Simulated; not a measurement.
# Meshes and cutoff for the phonons of Li (Im-3m, 1 atom in the cell), part 2 of 2

Wanted: convergence of the phonons of Li (Im-3m, 1 atom in the cell) against cost.

DFT PBE, scalar-relativistic, plane waves, PAW.

So far. Step 3 (The dispersion): Symmetry leaves 8 wavevectors to solve. The lowest mode among them, the acoustic zeros apart, lies at q = (0, 0, 0.25) and is real, 33.0 cm⁻¹. Between them the interpolated path dips to 15i cm⁻¹. Step 4 (Another q mesh, q mesh 2×2×2): The highest branch reaches 331 cm⁻¹ on this path, at H. No branch goes imaginary on this path. The relaxed cell has a = 3.435 Å (conventional setting).

### 10. Another k mesh, k-mesh 12×12×12, q mesh 2×2×2

The k mesh is changed to 12×12×12 on a small fixed q mesh, to find the coarsest that serves.

input.yaml

```yaml
crystal:
  lattice:
    - [-1.7175206876, 1.7175206876, 1.7175206876]
    - [1.7175206876, -1.7175206876, 1.7175206876]
    - [1.7175206876, 1.7175206876, -1.7175206876]
  atoms:
    - { symbol: Li, position: [0.0, 0.0, 0.0] }
kpoints:
  mp_grid: { grid: [12, 12, 12] }
hamiltonian:
  xc: pbe
scf:
  occupations: { method: methfessel_paxton, width: 0.15 }
output:
  eigenvalues: true
phonons:
  method: dfpt
  qmesh: [2, 2, 2]
  temperatures: { t_max: 1000, t_step: 50 }
  qpath:
    path:
      - [[0.0, 0.0, 0.0], [0.5, -0.5, 0.5], [0.0, 0.0, 0.5], [0.0, 0.0, 0.0], [0.25, 0.25, 0.25], [0.5, -0.5, 0.5]]
      - [[0.25, 0.25, 0.25], [0.0, 0.0, 0.5]]
    npoints: 10
```

Started as:

```sh
dft run input.yaml --threads 4 --pin off --max-ram 7168MiB --backend cpu --events-out ev --progress --plain --runs-dir out
```

Numbers of over 12 decimals in the logs are rounded to 6 here.

What it wrote:

```text
[...]
Crystal: 1 atoms, lattice volume = 20.266 Å³
Basis set: ecut = 420 eV, 381 PW (Γ), exchange–correlation on 40×40×40 points (8 copies of the dense FFT grid, shifted against one another)
Bands: 6, of which v1, the nominal top of the filled ones, is band 2 counted from 1 (1 counted from 0)
Symmetry: 48 space group operations
k-points: 72 of 1728
[...]
E sigma→0 (E₀):  -204.682019 eV
Entropy (-TS):   -0.001197 eV (-1.197 meV/atom)
Fermi energy:    1.022071 eV
[...]
--- Band table (eV; the first three rows and the last of 72) ---
[...]
ASR residual: 5.687e-5 → 0.000e0 eV/Å²; symmetrization residual: 8.944e-14 eV/Å²
  ASR residual per site (eV/Å²): 5.69e-5
  Γ frequencies (cm⁻¹): 0.00 0.00 0.00
--- Phonons (arbitrary-q DFPT): 3 irreducible q on the 2×2×2 mesh ---
[...]
interpolated dispersion: 62 rows × 3 modes
[...]
[key lines of the parts left out:]
SCF converged after 5 iterations
Free energy (F): -204.682318 eV
```

It took 2.1 s on 4 threads of Arm Neoverse V2, shared host; peak memory 0.37 GiB; 7 s of CPU time.

Frequencies (cm⁻¹) solved at each irreducible wavevector; negative means imaginary. Frequencies by wavevector, by row:

```csv
q in reciprocal lattice units,star,mode 1,mode 2,mode 3
0 0 0,1,0,0,0
0 0 -0.5,6,16.4,176.8,315.2
-0.5 -0.5 -0.5,1,330.4,330.4,330.4
```

Against step 4 (now k-mesh 12×12×12), the highest frequency on the path or at a solved wavevector goes from 331 to 330 cm⁻¹, the lowest mode on the q mesh (acoustic modes at Γ apart) goes from 40.3 cm⁻¹ to 16.4 cm⁻¹ and the mean frequency goes from 203 cm⁻¹ to 198 cm⁻¹. The highest frequency on the path or at a solved wavevector moves by under 1 % between these two settings.

### 11. Another k mesh, q mesh 2×2×2

The k mesh is changed to 16×16×16 on a small fixed q mesh, to find the coarsest that serves.

input.yaml, as its differences from that of step 10:

```diff
@@ -8,3 +8,3 @@
 kpoints:
-  mp_grid: { grid: [12, 12, 12] }
+  mp_grid: { grid: [16, 16, 16] }
 hamiltonian:
```

What it wrote:

```text
[...]
Crystal: 1 atoms, lattice volume = 20.266 Å³
Basis set: ecut = 420 eV, 381 PW (Γ), exchange–correlation on 40×40×40 points (8 copies of the dense FFT grid, shifted against one another)
Bands: 6, of which v1, the nominal top of the filled ones, is band 2 counted from 1 (1 counted from 0)
Symmetry: 48 space group operations
k-points: 145 of 4096
[...]
E sigma→0 (E₀):  -204.686692 eV
Entropy (-TS):   -0.000749 eV (-0.749 meV/atom)
Fermi energy:    1.012334 eV
[...]
--- Band table (eV; the first three rows and the last of 145) ---
[...]
ASR residual: 3.201e-5 → 0.000e0 eV/Å²; symmetrization residual: 1.042e-13 eV/Å²
  ASR residual per site (eV/Å²): 3.20e-5
  Γ frequencies (cm⁻¹): 0.00 0.00 0.00
--- Phonons (arbitrary-q DFPT): 3 irreducible q on the 2×2×2 mesh ---
[...]
interpolated dispersion: 62 rows × 3 modes
[...]
[key lines of the parts left out:]
SCF converged after 5 iterations
Free energy (F): -204.686879 eV
```

It took 4.2 s on 4 threads; peak memory 0.49 GiB.

Against step 10 (now k-mesh 16×16×16), the lowest mode on the q mesh (acoustic modes at Γ apart) goes from 16.4 cm⁻¹ to 40.3 cm⁻¹ and the mean frequency goes from 198 cm⁻¹ to 203 cm⁻¹.

### 12. Another k mesh, k-mesh 24×24×24, q mesh 2×2×2

The k mesh is changed to 24×24×24 on a small fixed q mesh, to find the coarsest that serves.

input.yaml, as its differences from that of step 11:

```diff
@@ -8,3 +8,3 @@
 kpoints:
-  mp_grid: { grid: [16, 16, 16] }
+  mp_grid: { grid: [24, 24, 24] }
 hamiltonian:
```

What it wrote:

```text
[...]
Crystal: 1 atoms, lattice volume = 20.266 Å³
Basis set: ecut = 420 eV, 381 PW (Γ), exchange–correlation on 40×40×40 points (8 copies of the dense FFT grid, shifted against one another)
Bands: 6, of which v1, the nominal top of the filled ones, is band 2 counted from 1 (1 counted from 0)
Symmetry: 48 space group operations
k-points: 413 of 13824
[...]
E sigma→0 (E₀):  -204.687076 eV
Entropy (-TS):   0.000248 eV (0.248 meV/atom)
Fermi energy:    1.032664 eV
[...]
--- Band table (eV; the first three rows and the last of 413) ---
[...]
ASR residual: 3.024e-5 → 0.000e0 eV/Å²; symmetrization residual: 2.842e-14 eV/Å²
  ASR residual per site (eV/Å²): 3.02e-5
  Γ frequencies (cm⁻¹): 0.00 0.00 0.00
--- Phonons (arbitrary-q DFPT): 3 irreducible q on the 2×2×2 mesh ---
[...]
interpolated dispersion: 62 rows × 3 modes
[...]
[key lines of the parts left out:]
SCF converged after 5 iterations
Free energy (F): -204.687015 eV
```

Elapsed: 13 s, on 4 threads; peak memory 1 GiB.

Against step 4 (now k-mesh 24×24×24), the lowest mode on the q mesh (acoustic modes at Γ apart) goes from 40.3 cm⁻¹ to 48.1 cm⁻¹ and the mean frequency goes from 203 cm⁻¹ to 206 cm⁻¹.

### 13. The series together

Times are for 4 threads of Arm Neoverse V2, shared host. The runs compared:

```
no.    k-mesh  lowest mode on the q mesh (acoustic modes at Γ apart) (cm⁻¹)  highest frequency on the path or at a solved wavevector (cm⁻¹)   time  memory (GiB)
  1  12×12×12                                                         16.44                                                           330.4  2.1 s          0.37
  2  16×16×16                                                         40.32                                                           330.8  4.2 s          0.49
  3  24×24×24                                                          48.1                                                           331.1   13 s             1
```

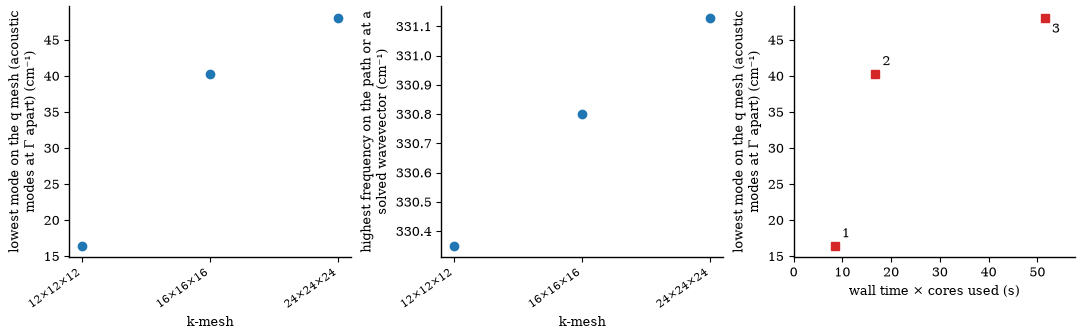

The series as plots; the last panel sets the first result against cost, with the runs numbered as in the table.

The phonon density of states has structure finer than the step of the table below, so its rows give means over 20 cm⁻¹, whole bins alone (the curve runs from 2.5 to 332 cm⁻¹). Peaks (cm⁻¹: height): 12×12×12 102.5: 0.0110, 177.5: 0.0139, 312.5: 0.0168; 16×16×16 112.5: 0.0114, 187.5: 0.0143, 312.5: 0.0171; 24×24×24 117.5: 0.0115, 192.5: 0.0141, 317.5: 0.0177.

The runs together. Table of phonon density of states by wavenumber; means over each step; values in 1/cm⁻¹/cell:

| wavenumber (cm⁻¹) | 12×12×12 | 16×16×16 | 24×24×24 |
| --- | --- | --- | --- |
| 20 | 0.00159 | 5.3e-4 | 4.0e-4 |
| 40 | 0.00400 | 0.00297 | 0.00217 |
| 60 | 0.00595 | 0.00554 | 0.00524 |
| 80 | 0.00812 | 0.00746 | 0.00711 |
| 100 | 0.0101 | 0.00981 | 0.00929 |
| 120 | 0.00828 | 0.00962 | 0.0103 |
| 140 | 0.00801 | 0.00817 | 0.00838 |
| 160 | 0.00929 | 0.00882 | 0.00863 |
| 180 | 0.0128 | 0.0120 | 0.0111 |
| 200 | 0.0108 | 0.0121 | 0.0128 |
| 220 | 0.00914 | 0.00965 | 0.0100 |
| 240 | 0.00914 | 0.00922 | 0.00922 |
| 260 | 0.0113 | 0.0107 | 0.0101 |
| 280 | 0.0153 | 0.0152 | 0.0146 |
| 300 | 0.0161 | 0.0165 | 0.0166 |
| 320 | 0.00977 | 0.0114 | 0.0135 |

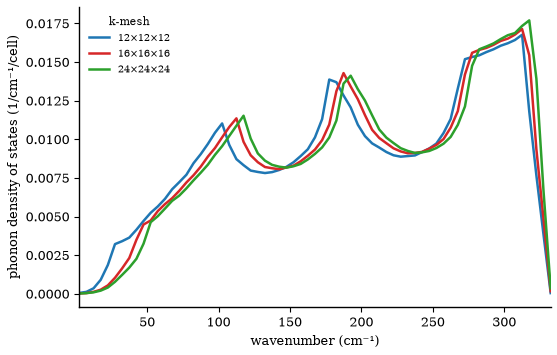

Phonon density of states, plotted against wavenumber.

The runs together, line C_V. Table of C_V by temperature; values in J/mol-atom/K:

```
temperature (K)  12×12×12  16×16×16  24×24×24
              0         0         0         0
             50      5.55      5.16      4.94
            100      13.5      13.2      13.0
            150      18.2      18.1      17.9
            200      20.7      20.6      20.5
            250      22.1      22.0      21.9
            300      22.9      22.8      22.8
            350      23.4      23.4      23.3
            400      23.7      23.7      23.7
            450      24.0      24.0      23.9
            500      24.2      24.1      24.1
            550      24.3      24.3      24.3
            600      24.4      24.4      24.4
            650      24.5      24.5      24.5
            700      24.5      24.5      24.5
            750      24.6      24.6      24.6
            800      24.6      24.6      24.6
            850      24.7      24.7      24.7
            900      24.7      24.7      24.7
            950      24.7      24.7      24.7
           1000      24.7      24.7      24.7
```

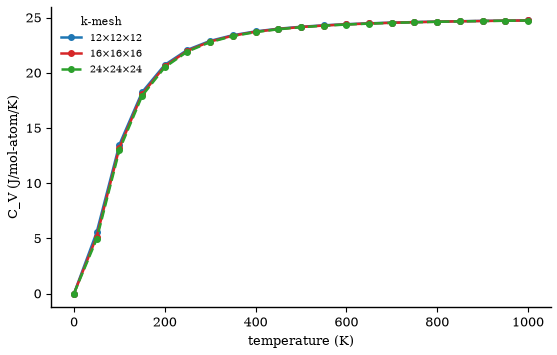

C_V, plotted against temperature.

### 14. Another cutoff, cutoff 170 eV, q mesh 2×2×2

The cutoff is set to 170 eV on a small fixed q mesh.

input.yaml, as its differences from that of step 12:

```diff
@@ -8,3 +8,3 @@
 kpoints:
-  mp_grid: { grid: [24, 24, 24] }
+  mp_grid: { grid: [16, 16, 16] }
 hamiltonian:
@@ -24 +24,3 @@
     npoints: 10
+basis:
+  ecutwfc: 170
```

What it wrote:

```text
Warning: basis.ecutwfc = 170 eV is below the records' recommended 420 eV, and the density's cutoff is lower with it unless basis.ecutrho_ratio is high enough to keep the records' density cutoff: compare with a run at a higher cutoff
[...]
Crystal: 1 atoms, lattice volume = 20.266 Å³
Basis set: ecut = 170 eV, 87 PW (Γ), exchange–correlation on 30×30×30 points (8 copies of the dense FFT grid, shifted against one another)
Bands: 6, of which v1, the nominal top of the filled ones, is band 2 counted from 1 (1 counted from 0)
Symmetry: 48 space group operations
k-points: 145 of 4096
[...]
SCF iter   1: F=—  HF=-203.931418 eV  |F-HF|=—  |Δ(HF+E_count)|=         —  Δρ=6.89e-3  dr2=2.00e-3  ethr=1.77e-3  ⟨swp⟩=4.1  Hψ=6352  notcnv=0
[...]
SCF iter   6: F=-203.894301 eV  HF=-203.894301 eV  |F-HF|=0.00e0  |Δ(HF+E_count)|=  1.02e-12  S|Δr|=    0.00e0  Δρ=6.16e-9  dr2=5.00e-15  ethr=1.00e-12  ⟨swp⟩=4.2  Hψ=2308  notcnv=0
SCF 1 converged in 6 iterations: F = -203.894301 eV  dr2 = 5.00e-15
[...]
SCF converged after 6 iterations
[...]
Free energy (F): -203.894301 eV
[...]
Internal energy: -203.893591 eV  (E = F + TS)
E sigma→0 (E₀):  -203.894124 eV
Entropy (-TS):   -0.000711 eV (-0.711 meV/atom)
Fermi energy:    1.037597 eV
[...]
--- Band table (eV; the first three rows and the last of 145) ---
[...]
ASR residual: 4.362e-4 → 0.000e0 eV/Å²; symmetrization residual: 5.684e-13 eV/Å²
  ASR residual per site (eV/Å²): 4.36e-4
  Γ frequencies (cm⁻¹): 0.00 0.00 0.00
--- Phonons (arbitrary-q DFPT): 3 irreducible q on the 2×2×2 mesh ---
[...]
interpolated dispersion: 62 rows × 3 modes
[...]
```

Wall time 2 s (4 threads); peak memory 0.4 GiB.

The run finished; it serves as a test, and its numbers are not taken as the result.

### 15. Another cutoff, cutoff 230 eV, q mesh 2×2×2

The cutoff is set to 230 eV on a small fixed q mesh.

input.yaml, as its differences from that of step 14:

```diff
@@ -25,2 +25,2 @@
 basis:
-  ecutwfc: 170
+  ecutwfc: 230
```

What it wrote:

```text
[...]
Crystal: 1 atoms, lattice volume = 20.266 Å³
Basis set: ecut = 230 eV, 177 PW (Γ), exchange–correlation on 30×30×30 points (8 copies of the dense FFT grid, shifted against one another)
Bands: 6, of which v1, the nominal top of the filled ones, is band 2 counted from 1 (1 counted from 0)
Symmetry: 48 space group operations
k-points: 145 of 4096
[...]
SCF iter   1: F=—  HF=-204.606106 eV  |F-HF|=—  |Δ(HF+E_count)|=         —  Δρ=8.73e-4  dr2=2.08e-5  ethr=1.77e-3  ⟨swp⟩=3.8  Hψ=6481  notcnv=0
[...]
SCF iter   5: F=-204.605293 eV  HF=-204.605293 eV  |F-HF|=7.67e-13  |Δ(HF+E_count)|=  5.82e-11  S|Δr|=    0.00e0  Δρ=1.05e-7  dr2=1.89e-12  ethr=1.00e-12  ⟨swp⟩=3.3  Hψ=3122  notcnv=0
SCF 1 converged in 5 iterations: F = -204.605293 eV  dr2 = 1.89e-12
[...]
SCF converged after 5 iterations
[...]
Free energy (F): -204.605293 eV
[...]
Internal energy: -204.604533 eV  (E = F + TS)
E sigma→0 (E₀):  -204.605103 eV
Entropy (-TS):   -0.000760 eV (-0.760 meV/atom)
Fermi energy:    1.014930 eV
[...]
--- Band table (eV; the first three rows and the last of 145) ---
[...]
ASR residual: 3.539e-4 → 0.000e0 eV/Å²; symmetrization residual: 1.226e-13 eV/Å²
  ASR residual per site (eV/Å²): 3.54e-4
  Γ frequencies (cm⁻¹): 0.00 0.00 0.00
--- Phonons (arbitrary-q DFPT): 3 irreducible q on the 2×2×2 mesh ---
[...]
interpolated dispersion: 62 rows × 3 modes
[...]
```

Run time: 2.4 s. Hardware: 4 threads; peak memory 0.38 GiB; 7.8 s of CPU time.

The run finished; it serves as a test, and its numbers are not taken as the result.

### 16. Another cutoff, cutoff 290 eV, q mesh 2×2×2

The cutoff is set to 290 eV on a small fixed q mesh.

input.yaml, as its differences from that of step 15:

```diff
@@ -25,2 +25,2 @@
 basis:
-  ecutwfc: 230
+  ecutwfc: 290
```

What it wrote:

```text
[...]
Crystal: 1 atoms, lattice volume = 20.266 Å³
Basis set: ecut = 290 eV, 225 PW (Γ), exchange–correlation on 36×36×36 points (8 copies of the dense FFT grid, shifted against one another)
Bands: 6, of which v1, the nominal top of the filled ones, is band 2 counted from 1 (1 counted from 0)
Symmetry: 48 space group operations
k-points: 145 of 4096
[...]
SCF iter   1: F=—  HF=-204.681113 eV  |F-HF|=—  |Δ(HF+E_count)|=         —  Δρ=2.57e-4  dr2=5.24e-6  ethr=1.77e-3  ⟨swp⟩=4.1  Hψ=6619  notcnv=0
[...]
SCF iter   5: F=-204.681115 eV  HF=-204.681115 eV  |F-HF|=4.09e-12  |Δ(HF+E_count)|=  2.07e-10  S|Δr|=    0.00e0  Δρ=1.74e-7  dr2=3.16e-12  ethr=1.00e-12  ⟨swp⟩=2.7  Hψ=3053  notcnv=0
SCF 1 converged in 5 iterations: F = -204.681115 eV  dr2 = 3.16e-12
[...]
SCF converged after 5 iterations
[...]
Free energy (F): -204.681115 eV
[...]
Internal energy: -204.680368 eV  (E = F + TS)
E sigma→0 (E₀):  -204.680929 eV
Entropy (-TS):   -0.000748 eV (-0.748 meV/atom)
Fermi energy:    1.012238 eV
[...]
--- Band table (eV; the first three rows and the last of 145) ---
[...]
ASR residual: 7.656e-5 → 0.000e0 eV/Å²; symmetrization residual: 2.084e-13 eV/Å²
  ASR residual per site (eV/Å²): 7.66e-5
  Γ frequencies (cm⁻¹): 0.00 0.00 0.00
--- Phonons (arbitrary-q DFPT): 3 irreducible q on the 2×2×2 mesh ---
[...]
interpolated dispersion: 62 rows × 3 modes
[...]
```

Elapsed: 2.9 s, on 4 threads; peak memory 0.41 GiB; 9.8 s of CPU time.

The run finished; it serves as a test, and its numbers are not taken as the result.

### 17. Another cutoff, cutoff 360 eV, q mesh 2×2×2

The cutoff is set to 360 eV on a small fixed q mesh.

input.yaml, as its differences from that of step 16:

```diff
@@ -25,2 +25,2 @@
 basis:
-  ecutwfc: 290
+  ecutwfc: 360
```

What it wrote:

```text
[...]
Crystal: 1 atoms, lattice volume = 20.266 Å³
Basis set: ecut = 360 eV, 321 PW (Γ), exchange–correlation on 40×40×40 points (8 copies of the dense FFT grid, shifted against one another)
Bands: 6, of which v1, the nominal top of the filled ones, is band 2 counted from 1 (1 counted from 0)
Symmetry: 48 space group operations
k-points: 145 of 4096
[...]
E sigma→0 (E₀):  -204.686616 eV
Entropy (-TS):   -0.000749 eV (-0.749 meV/atom)
Fermi energy:    1.012297 eV
[...]
--- Band table (eV; the first three rows and the last of 145) ---
[...]
ASR residual: 6.961e-6 → 0.000e0 eV/Å²; symmetrization residual: 9.474e-14 eV/Å²
  ASR residual per site (eV/Å²): 6.96e-6
  Γ frequencies (cm⁻¹): 0.00 0.00 0.00
--- Phonons (arbitrary-q DFPT): 3 irreducible q on the 2×2×2 mesh ---
[...]
interpolated dispersion: 62 rows × 3 modes
[...]
[key lines of the parts left out:]
SCF converged after 5 iterations
Free energy (F): -204.686803 eV
```

It took 3.5 s on 4 threads; peak memory 0.45 GiB.

### 18. Another cutoff, cutoff 550 eV, q mesh 2×2×2

The cutoff is set to 550 eV on a small fixed q mesh.

input.yaml, as its differences from that of step 17:

```diff
@@ -25,2 +25,2 @@
 basis:
-  ecutwfc: 360
+  ecutwfc: 550
```

What it wrote:

```text
[...]
Crystal: 1 atoms, lattice volume = 20.266 Å³
Basis set: ecut = 550 eV, 603 PW (Γ), exchange–correlation on 48×48×48 points (8 copies of the dense FFT grid, shifted against one another)
Bands: 6, of which v1, the nominal top of the filled ones, is band 2 counted from 1 (1 counted from 0)
Symmetry: 48 space group operations
k-points: 145 of 4096
[...]
E sigma→0 (E₀):  -204.686805 eV
Entropy (-TS):   -0.000749 eV (-0.749 meV/atom)
Fermi energy:    1.012310 eV
[...]
--- Band table (eV; the first three rows and the last of 145) ---
[...]
ASR residual: 4.064e-5 → 0.000e0 eV/Å²; symmetrization residual: 2.990e-14 eV/Å²
  ASR residual per site (eV/Å²): 4.06e-5
  Γ frequencies (cm⁻¹): 0.00 0.00 0.00
--- Phonons (arbitrary-q DFPT): 3 irreducible q on the 2×2×2 mesh ---
[...]
interpolated dispersion: 62 rows × 3 modes
[...]
[key lines of the parts left out:]
SCF converged after 5 iterations
Free energy (F): -204.686992 eV
```

Run time: 5.6 s. Hardware: 4 threads; peak memory 0.58 GiB.

### 19. What came out

- mean frequency, q mesh 2×2×2: 203 cm⁻¹
- mean frequency, q mesh 6×6×6: 215 cm⁻¹
- lowest mode on the q mesh (acoustic modes at Γ apart), k-mesh 6×6×6: -114 cm⁻¹
- lowest mode on the q mesh (acoustic modes at Γ apart), k-mesh 8×8×8: -45.2 cm⁻¹
- lowest mode on the q mesh (acoustic modes at Γ apart), k-mesh 12×12×12: 16.4 cm⁻¹
- lowest mode on the q mesh (acoustic modes at Γ apart), k-mesh 16×16×16: 40.3 cm⁻¹
- lowest mode on the q mesh (acoustic modes at Γ apart), k-mesh 24×24×24: 48.1 cm⁻¹
- lowest mode on the q mesh (acoustic modes at Γ apart), cutoff 170 eV: -46.2 cm⁻¹
- lowest mode on the q mesh (acoustic modes at Γ apart), cutoff 230 eV: 63.1 cm⁻¹
- lowest mode on the q mesh (acoustic modes at Γ apart), cutoff 290 eV: 38.0 cm⁻¹
- lowest mode on the q mesh (acoustic modes at Γ apart), cutoff 360 eV: 40.3 cm⁻¹
- lowest mode on the q mesh (acoustic modes at Γ apart), cutoff 550 eV: 40.3 cm⁻¹

Over the whole q mesh series, coarse runs included, the lowest frequency on the path runs from -46.1 to 0.0 cm⁻¹; the two finest runs still differ by up to 14.7 cm⁻¹, so convergence is not shown. The k mesh changes along this series too, so part of the change is its. Over the whole k mesh series, coarse runs included, the lowest mode on the q mesh (acoustic modes at Γ apart) runs from -114.2 to 48.1 cm⁻¹; the two finest runs still differ by up to 7.8 cm⁻¹ in a solved mode, so convergence is not shown. Over the whole cutoff series, coarse runs included, the lowest mode on the q mesh (acoustic modes at Γ apart) runs from -46.2 to 63.1 cm⁻¹; from 290 eV on all solved modes stay within 2.4 cm⁻¹ of the finest run (550 eV), against a tolerance of 3.3. All runs share the cell relaxed at the base settings, which is not exactly at rest under another k mesh or cutoff. With no gap, or one that is small against the smearing, the frequencies hang on the k mesh and the smearing, most of all near Kohn anomalies. These are harmonic frequencies at zero temperature: anharmonic shifts, linewidths and thermal expansion are left out.

[Logs are printed without paths, hosts, clocks, repeated set-up lines and the standing remarks that a program may print on its own settings, such as how far it seeks lower states.]

[Hosts, paths, dates, database ids (printed as entryN), source tags and the programs' standing remarks are cut or masked in the printed files.]
